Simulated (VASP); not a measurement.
# MgF2 (Sellaite): gap against volume and shear, part 2 of 4

Aim: follow the gap and pressure of MgF2 (Sellaite) through compression, expansion and shear. All runs use LDA. Left out of this account: 1 further run (fields: a reference on another mesh). The start is a cell from a database of measured crystal structures.

VASP 6.6.1; LDA; plane waves and PAW (Mg, F).

So far, least gap on mesh and path (eV): step 2 (bands, cell as listed) 6.75.

## Step 3: Bands, volume times 1.04

The cell is expanded evenly, with fractional positions held.

The input, INCAR:

```
SYSTEM = MgF2
PREC = Accurate
ENCUT = 520
EDIFF = 1E-06
NELM = 100
ISMEAR = -1
SIGMA = 0.05
LREAL = .FALSE.
ALGO = Normal
GGA = CA
NBANDS = 32
LORBIT = 11
LWAVE = .FALSE.
LCHARG = .FALSE.
KPAR = 4
```

The input, POSCAR:

```
MgF2
1.0
    4.6858622427      0.0000000000      0.0000000000
    0.0000000000      4.6858622427      0.0000000000
    0.0000000000      0.0000000000      3.0921625005
Mg F
2 4
Direct
    0.0000000000      0.0000000000      0.0000000000
    0.5000000000      0.5000000000      0.5000000000
    0.3030000000      0.3030000000      0.0000000000
    0.1970000000      0.8030000000      0.5000000000
    0.6970000000      0.6970000000      0.0000000000
    0.8030000000      0.1970000000      0.5000000000
```

The input, KPOINTS:

```
Automatic mesh
0
Gamma
5 5 8
0 0 0
```

The input, KPOINTS_OPT:

```
Line mode
16
Line-mode
Reciprocal
  0.00000000   0.00000000   0.00000000 GAMMA
  0.00000000   0.50000000   0.00000000 X

  0.00000000   0.50000000   0.00000000 X
  0.50000000   0.50000000   0.00000000 M

  0.50000000   0.50000000   0.00000000 M
  0.00000000   0.00000000   0.00000000 GAMMA

  0.00000000   0.00000000   0.00000000 GAMMA
  0.00000000   0.00000000   0.50000000 Z

  0.00000000   0.00000000   0.50000000 Z
  0.00000000   0.50000000   0.50000000 R

  0.00000000   0.50000000   0.50000000 R
  0.50000000   0.50000000   0.50000000 A

  0.50000000   0.50000000   0.50000000 A
  0.00000000   0.00000000   0.50000000 Z

  0.00000000   0.50000000   0.00000000 X
  0.00000000   0.50000000   0.50000000 R

  0.50000000   0.50000000   0.00000000 M
  0.50000000   0.50000000   0.50000000 A
```

PAW data sets: Mg and F (LDA family, release 64).

Started as:

```
$ mpirun -np 4 vasp_std
```

Log:

```text
[... set-up lines as in an earlier step ...]
 entering main loop
       N       E                     dE             d eps       ncg     rms          rms(c)
DAV:   1     0.139311098949E+03    0.13931E+03   -0.16920E+04  2032   0.929E+02
DAV:   2    -0.312515666453E+02   -0.17056E+03   -0.16558E+03  2304   0.239E+02
DAV:   3    -0.374196802398E+02   -0.61681E+01   -0.61466E+01  2296   0.402E+01
DAV:   4    -0.374487101288E+02   -0.29030E-01   -0.29029E-01  2096   0.309E+00
DAV:   5    -0.374488472590E+02   -0.13713E-03   -0.13713E-03  2352   0.196E-01    0.944E+00
DAV:   6    -0.349801837193E+02    0.24687E+01   -0.58367E+00  2104   0.152E+01    0.294E+00
DAV:   7    -0.349242736596E+02    0.55910E-01   -0.60948E-02  2056   0.136E+00    0.180E+00
DAV:   8    -0.348923209043E+02    0.31953E-01   -0.42620E-02  2192   0.161E+00    0.233E-01
DAV:   9    -0.348920342588E+02    0.28665E-03   -0.38646E-04  2232   0.124E-01    0.142E-01
DAV:  10    -0.348920015376E+02    0.32721E-04   -0.21393E-04  2232   0.926E-02    0.171E-02
DAV:  11    -0.348919980234E+02    0.35142E-05   -0.10309E-05  2184   0.218E-02    0.448E-03
DAV:  12    -0.348919980522E+02   -0.28742E-07   -0.13662E-07  1384   0.295E-03
   1 F= -.34891998E+02 E0= -.34891998E+02  d E =-.290986E-10
 Start KPOINTS_OPT (optional k-point list driver)
k-point batch [1-30\144]
       N       E                     dE             ncg
DAV:   1    -0.210189687870E+04   -0.15493E+05     2008
DAV:   2    -0.736560212501E+04   -0.52637E+04     2304
DAV:   3    -0.757222311818E+04   -0.20662E+03     2336
DAV:   4    -0.757321065516E+04   -0.98754E+00     2096
DAV:   5    -0.757321520760E+04   -0.45524E-02     2248
DAV:   6    -0.757321523327E+04   -0.25667E-04     2104
DAV:   7    -0.757321523342E+04   -0.14774E-06     1792
[...]
k-point batch [121-144\144]
       N       E                     dE             ncg
DAV:   1     0.191872813217E+04   -0.27671E+05     1640
DAV:   2    -0.203294850708E+04   -0.39517E+04     1864
DAV:   3    -0.217837049605E+04   -0.14542E+03     1840
DAV:   4    -0.217905367290E+04   -0.68318E+00     1616
DAV:   5    -0.217905690136E+04   -0.32285E-02     1824
DAV:   6    -0.217905691999E+04   -0.18626E-04     1632
DAV:   7    -0.217905692010E+04   -0.11132E-06     1432
```

It took 18 s on 4 MPI ranks of AMD EPYC 9R45, shared host; peak memory 0.79 GiB; 68 s of CPU time.

OUTCAR, selected parts (step 3):

```text
  LATTYP: Found a simple tetragonal cell.
 ALAT       =     4.6858622427
 C/A-ratio  =     0.6598918919

 Found     30 irreducible k-points:

   ENCUT  =  520.0 eV  38.22 Ry    6.18 a.u.   8.71  8.71  5.75*2*pi/ulx,y,z

   NELECT =      32.0000    total number of electrons

 E-fermi :  -0.7769

 k-point     1 :       0.0000    0.0000    0.0000
  band No.  band energies     occupation
    ...
     12      -3.0260      2.00000
     13      -2.5535      2.00000
     14      -2.1441      2.00000
     15      -2.1441      2.00000
     16      -1.8211      2.00000
     17       4.6643      0.00000
     18       9.7413      0.00000
     19       9.7413      0.00000
     20      11.1757      0.00000
     21      11.9304      0.00000
    ...

 k-point     2 :       0.2000    0.0000    0.0000
  band No.  band energies     occupation
    ...
     12      -2.9814      2.00000
     13      -2.5985      2.00000
     14      -2.4813      2.00000
     15      -2.1706      2.00000
     16      -1.9156      2.00000
     17       5.1513      0.00000
     18       9.0584      0.00000
     19       9.9887      0.00000
     20      11.3107      0.00000
     21      12.3302      0.00000
    ...

  Total       -3.9573894     -3.9573894     -4.2564913      0.0000000      0.0000000      0.0000000
  in kB      -93.3851949    -93.3851949   -100.4433039      0.0000000      0.0000000      0.0000000
  external PRESSURE =     -95.7378979 kB  Pullay stress =       0.0000000 kB

  energy-cutoff  :      520.00
  volume of cell :       67.90
      direct lattice vectors                 reciprocal lattice vectors
     4.685862243  0.000000000  0.000000000     0.213407896  0.000000000  0.000000000
     0.000000000  4.685862243  0.000000000     0.000000000  0.213407896  0.000000000
     0.000000000  0.000000000  3.092162501     0.000000000  0.000000000  0.323398269

 POSITION                                       TOTAL-FORCE (eV/Angst)
 -----------------------------------------------------------------------------------
      0.00000      0.00000      0.00000        -0.000000     -0.000000      0.000000
      2.34293      2.34293      1.54608        -0.000000     -0.000000      0.000000
      1.41982      1.41982      0.00000         0.068837      0.068837     -0.000000
      0.92311      3.76275      1.54608        -0.068837      0.068837      0.000000
      3.26605      3.26605      0.00000        -0.068837     -0.068837      0.000000
      3.76275      0.92311      1.54608         0.068837     -0.068837      0.000000
 -----------------------------------------------------------------------------------
    total drift:                                0.000000     -0.000000     -0.000000

  FREE ENERGIE OF THE ION-ELECTRON SYSTEM (eV)
  ---------------------------------------------------
  free  energy   TOTEN  =       -34.8919980522 eV

  energy  without entropy=      -34.8919980521  energy(sigma->0) =      -34.89199805

 total charge
# of ion       s       p       d       tot
------------------------------------------
    1        0.125   0.155   0.070   0.350
    2        0.125   0.155   0.070   0.350
    3        1.721   4.392   0.000   6.113
    4        1.721   4.392   0.000   6.113
    5        1.721   4.392   0.000   6.113
    6        1.721   4.392   0.000   6.113
--------------------------------------------------
tot          7.133  17.878   0.141  25.152

[... 5 parts as in an earlier step ...]

[... 6 further parts left out ...]
```

Numbers from this step:

- free energy (TOTEN): -34.89 eV
- Fermi energy: -0.7769 eV
- pressure: -9.574 GPa
- least gap on mesh and path: 6.485 eV
- least direct gap on mesh and path: 6.485 eV

Electronic bands along the path, in eV, zero at the valence-band top; v1 is the highest filled band, c1 the lowest empty one:

```
    point     v4     v3     v2     v1     c1     c2     c3     c4
        Γ  -0.73  -0.32  -0.32   0.00   6.49  11.56  11.56  13.00
        X  -0.97  -0.97  -0.37  -0.37   8.85   8.85  12.78  12.78
        M  -0.95  -0.95  -0.75  -0.75  10.46  10.46  10.65  10.65
        Γ  -0.73  -0.32  -0.32   0.00   6.49  11.56  11.56  13.00
        Z  -1.12  -1.12  -0.83  -0.83  11.14  11.14  14.24  14.24
        R  -0.72  -0.72  -0.64  -0.64  12.05  12.05  12.67  12.67
        A  -0.59  -0.59  -0.48  -0.48  12.46  12.46  12.68  12.68
        Z  -1.12  -1.12  -0.83  -0.83  11.14  11.14  14.24  14.24
jump to X  -0.97  -0.97  -0.37  -0.37   8.85   8.85  12.78  12.78
        R  -0.72  -0.72  -0.64  -0.64  12.05  12.05  12.67  12.67
jump to M  -0.95  -0.95  -0.75  -0.75  10.46  10.46  10.65  10.65
        A  -0.59  -0.59  -0.48  -0.48  12.46  12.46  12.68  12.68
```

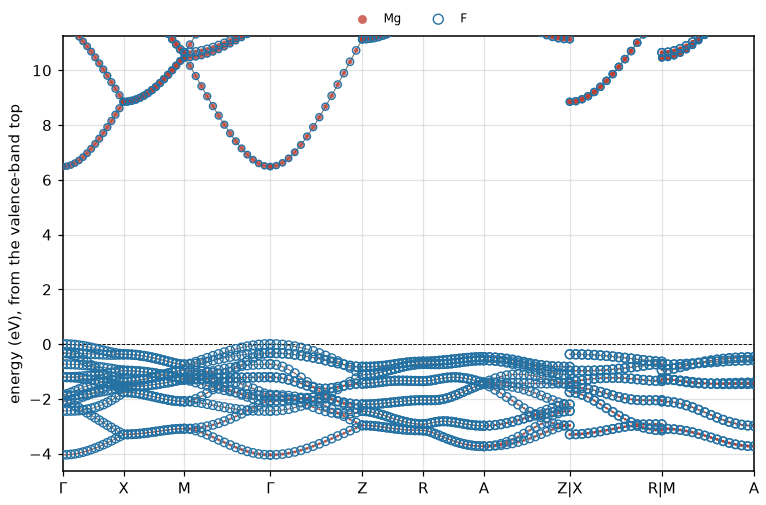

Electronic bands along the path; dots are coloured as in the legend, and their area grows with the weight.

Force by atom:

| atom | x (eV/Å) | y (eV/Å) | z (eV/Å) | size |
| --- | --- | --- | --- | --- |
| Mg1 | 0.0000 | 0.0000 | 0.0000 | 0.0000 |
| Mg2 | 0.0000 | 0.0000 | 0.0000 | 0.0000 |
| F3 | 0.0688 | 0.0688 | 0.0000 | 0.0974 |
| F4 | -0.0688 | 0.0688 | 0.0000 | 0.0974 |
| F5 | -0.0688 | -0.0688 | 0.0000 | 0.0974 |
| F6 | 0.0688 | -0.0688 | 0.0000 | 0.0974 |

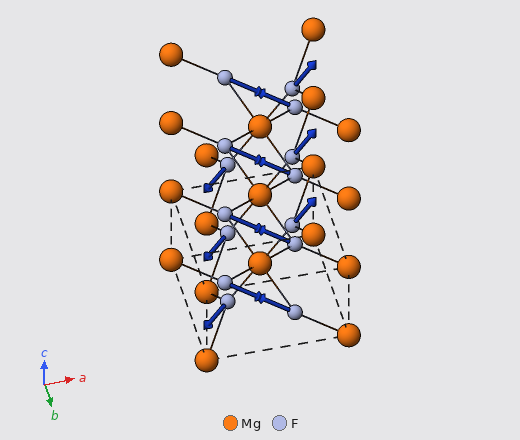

Force as arrows, the longest 0.0974 eV/Å. 1×1×3 cells are drawn. Some periodic images of atoms are drawn too.

The gap is 6.49 eV, direct at Γ. That is -0.27 eV from the cell as listed. The pressure is -9.57 GPa.

## Step 4: Bands, volume times 1.08

The cell is expanded evenly, with fractional positions held.

INCAR is that of step 3.

Edit POSCAR of step 3 so:

```diff
@@ -2,5 +2,5 @@
 1.0
-    4.6858622427      0.0000000000      0.0000000000
-    0.0000000000      4.6858622427      0.0000000000
-    0.0000000000      0.0000000000      3.0921625005
+    4.7451832520      0.0000000000      0.0000000000
+    0.0000000000      4.7451832520      0.0000000000
+    0.0000000000      0.0000000000      3.1313079536
 Mg F
```

KPOINTS is that of step 3.

KPOINTS_OPT is that of step 3.

Started as:

```
$ mpirun -np 4 vasp_std
```

Log:

```text
[... set-up lines as in an earlier step ...]
 entering main loop
       N       E                     dE             d eps       ncg     rms          rms(c)
DAV:   1     0.139202268220E+03    0.13920E+03   -0.16904E+04  2040   0.931E+02
DAV:   2    -0.309471995350E+02   -0.17015E+03   -0.16510E+03  2304   0.235E+02
DAV:   3    -0.372724859056E+02   -0.63253E+01   -0.63009E+01  2296   0.407E+01
DAV:   4    -0.373024506210E+02   -0.29965E-01   -0.29964E-01  2088   0.312E+00
DAV:   5    -0.373025937643E+02   -0.14314E-03   -0.14314E-03  2296   0.201E-01    0.943E+00
DAV:   6    -0.348154849460E+02    0.24871E+01   -0.59772E+00  2120   0.152E+01    0.301E+00
DAV:   7    -0.347544056090E+02    0.61079E-01   -0.61391E-02  2048   0.137E+00    0.182E+00
DAV:   8    -0.347193373048E+02    0.35068E-01   -0.47560E-02  2184   0.167E+00    0.238E-01
DAV:   9    -0.347190517174E+02    0.28559E-03   -0.40257E-04  2240   0.125E-01    0.149E-01
DAV:  10    -0.347190075578E+02    0.44160E-04   -0.24240E-04  2240   0.985E-02    0.163E-02
DAV:  11    -0.347190045136E+02    0.30442E-05   -0.84614E-06  2240   0.196E-02    0.463E-03
DAV:  12    -0.347190045671E+02   -0.53562E-07   -0.12242E-07  1448   0.249E-03
   1 F= -.34719005E+02 E0= -.34719005E+02  d E =-.410771E-10
 Start KPOINTS_OPT (optional k-point list driver)
k-point batch [1-30\144]
       N       E                     dE             ncg
DAV:   1    -0.211760840449E+04   -0.15785E+05     1992
DAV:   2    -0.749114634015E+04   -0.53735E+04     2264
DAV:   3    -0.771587777039E+04   -0.22473E+03     2384
DAV:   4    -0.771695782482E+04   -0.10801E+01     2080
DAV:   5    -0.771696287117E+04   -0.50463E-02     2280
DAV:   6    -0.771696290012E+04   -0.28954E-04     2112
DAV:   7    -0.771696290030E+04   -0.17108E-06     1840
[...]
k-point batch [121-144\144]
       N       E                     dE             ncg
DAV:   1     0.207471325789E+04   -0.28021E+05     1624
DAV:   2    -0.186956732325E+04   -0.39443E+04     1888
DAV:   3    -0.202075685464E+04   -0.15119E+03     1848
DAV:   4    -0.202146673728E+04   -0.70988E+00     1616
DAV:   5    -0.202147012990E+04   -0.33926E-02     1808
DAV:   6    -0.202147014975E+04   -0.19846E-04     1680
DAV:   7    -0.202147014987E+04   -0.11916E-06     1408
```

Run time: 18 s. Hardware: 4 MPI ranks; peak memory 0.79 GiB; 69 s of CPU time.

OUTCAR, selected parts (step 4):

```text
  LATTYP: Found a simple tetragonal cell.
 ALAT       =     4.7451832520
 C/A-ratio  =     0.6598918919

 Found     30 irreducible k-points:

   ENCUT  =  520.0 eV  38.22 Ry    6.18 a.u.   8.82  8.82  5.82*2*pi/ulx,y,z

   NELECT =      32.0000    total number of electrons

 E-fermi :  -1.0031

 k-point     1 :       0.0000    0.0000    0.0000
  band No.  band energies     occupation
    ...
     12      -3.1954      2.00000
     13      -2.7558      2.00000
     14      -2.3519      2.00000
     15      -2.3519      2.00000
     16      -2.0342      2.00000
     17       4.2019      0.00000
     18       9.2808      0.00000
     19       9.2808      0.00000
     20      10.6809      0.00000
     21      11.4682      0.00000
    ...

 k-point     2 :       0.2000    0.0000    0.0000
  band No.  band energies     occupation
    ...
     12      -3.1536      2.00000
     13      -2.7972      2.00000
     14      -2.6723      2.00000
     15      -2.3754      2.00000
     16      -2.1237      2.00000
     17       4.6787      0.00000
     18       8.5648      0.00000
     19       9.5249      0.00000
     20      10.8288      0.00000
     21      11.8774      0.00000
    ...

  Total       -5.2092813     -5.2092813     -5.7271181      0.0000000      0.0000000      0.0000000
  in kB     -118.3740841   -118.3740841   -130.1412477      0.0000000      0.0000000      0.0000000
  external PRESSURE =    -122.2964719 kB  Pullay stress =       0.0000000 kB

  energy-cutoff  :      520.00
  volume of cell :       70.51
      direct lattice vectors                 reciprocal lattice vectors
     4.745183252  0.000000000  0.000000000     0.210740017  0.000000000  0.000000000
     0.000000000  4.745183252  0.000000000     0.000000000  0.210740017  0.000000000
     0.000000000  0.000000000  3.131307954     0.000000000  0.000000000  0.319355367

 POSITION                                       TOTAL-FORCE (eV/Angst)
 -----------------------------------------------------------------------------------
      0.00000      0.00000      0.00000        -0.000000      0.000000      0.000000
      2.37259      2.37259      1.56565        -0.000000      0.000000      0.000000
      1.43779      1.43779      0.00000         0.102224      0.102224      0.000000
      0.93480      3.81038      1.56565        -0.102224      0.102224      0.000000
      3.30739      3.30739      0.00000        -0.102224     -0.102224     -0.000000
      3.81038      0.93480      1.56565         0.102224     -0.102224     -0.000000
 -----------------------------------------------------------------------------------
    total drift:                                0.000000     -0.000000     -0.000000

  FREE ENERGIE OF THE ION-ELECTRON SYSTEM (eV)
  ---------------------------------------------------
  free  energy   TOTEN  =       -34.7190045671 eV

  energy  without entropy=      -34.7190045671  energy(sigma->0) =      -34.71900457

 total charge
# of ion       s       p       d       tot
------------------------------------------
    1        0.119   0.144   0.064   0.327
    2        0.119   0.144   0.064   0.327
    3        1.720   4.382   0.000   6.102
    4        1.720   4.382   0.000   6.102
    5        1.720   4.382   0.000   6.102
    6        1.720   4.382   0.000   6.102
--------------------------------------------------
tot          7.120  17.817   0.128  25.064

[... 5 parts as in an earlier step ...]

[... 6 further parts left out ...]
```

This step gave:

```
free energy (TOTEN)               : -34.72 eV
Fermi energy                      : -1.003 eV
pressure                          : -12.23 GPa
least gap on mesh and path        : 6.236 eV
least direct gap on mesh and path : 6.236 eV
```

Electronic bands along the path, in eV, zero at the valence-band top; v1 is the highest filled band, c1 the lowest empty one:

```
    point     v4     v3     v2     v1     c1     c2     c3     c4
        Γ  -0.72  -0.32  -0.32   0.00   6.24  11.31  11.31  12.71
        X  -0.94  -0.94  -0.35  -0.35   8.56   8.56  12.51  12.51
        M  -0.92  -0.92  -0.70  -0.70  10.07  10.07  10.40  10.40
        Γ  -0.72  -0.32  -0.32   0.00   6.24  11.31  11.31  12.71
        Z  -1.05  -1.05  -0.79  -0.79  10.82  10.82  13.98  13.98
        R  -0.69  -0.69  -0.61  -0.61  11.77  11.77  12.28  12.28
        A  -0.55  -0.55  -0.46  -0.46  12.05  12.05  12.47  12.47
        Z  -1.05  -1.05  -0.79  -0.79  10.82  10.82  13.98  13.98
jump to X  -0.94  -0.94  -0.35  -0.35   8.56   8.56  12.51  12.51
        R  -0.69  -0.69  -0.61  -0.61  11.77  11.77  12.28  12.28
jump to M  -0.92  -0.92  -0.70  -0.70  10.07  10.07  10.40  10.40
        A  -0.55  -0.55  -0.46  -0.46  12.05  12.05  12.47  12.47
```

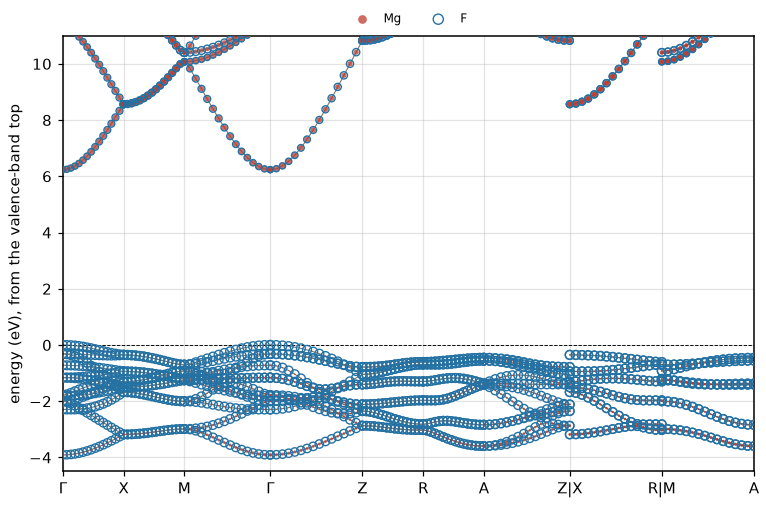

Electronic bands along the path; dots are coloured as in the legend, and their area grows with the weight.

Force by atom:

| atom | x (eV/Å) | y (eV/Å) | z (eV/Å) | size |
| --- | --- | --- | --- | --- |
| Mg1 | 0.000 | 0.000 | 0.000 | 0.000 |
| Mg2 | 0.000 | 0.000 | 0.000 | 0.000 |
| F3 | 0.102 | 0.102 | 0.000 | 0.145 |
| F4 | -0.102 | 0.102 | 0.000 | 0.145 |
| F5 | -0.102 | -0.102 | 0.000 | 0.145 |
| F6 | 0.102 | -0.102 | 0.000 | 0.145 |

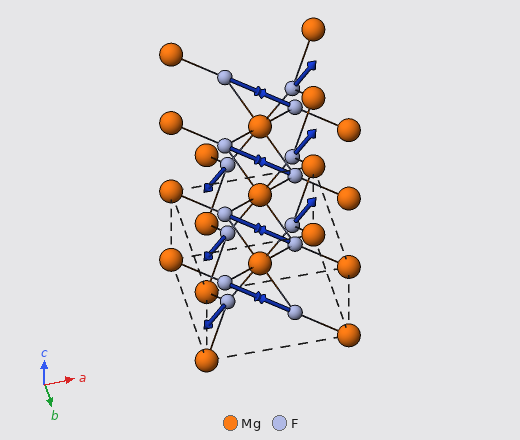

Force as arrows, the longest 0.145 eV/Å. 1×1×3 cells are drawn. Some periodic images of atoms are drawn too.

The gap is 6.24 eV, direct at Γ. That is -0.52 eV from the cell as listed. The pressure is -12.23 GPa.

(Part 2 of 4 ends here.)

[Lines on the potential files, build, host, timing and source positions are cut from VASP's logs without a mark.]

[Logs are printed without paths, hosts, clocks, repeated set-up lines and the standing remarks that a program may print on its own settings, such as how far it seeks lower states.]

[Hosts, paths, dates, database ids (printed as entryN), source tags and the programs' standing remarks are cut or masked in the printed files.]

[A measured line is paired with the nearest computed mode of its activity, which favours agreement.]

[In band tables of VASP the shares of atoms and orbitals are scaled to a sum of 1 inside the atoms' spheres.]
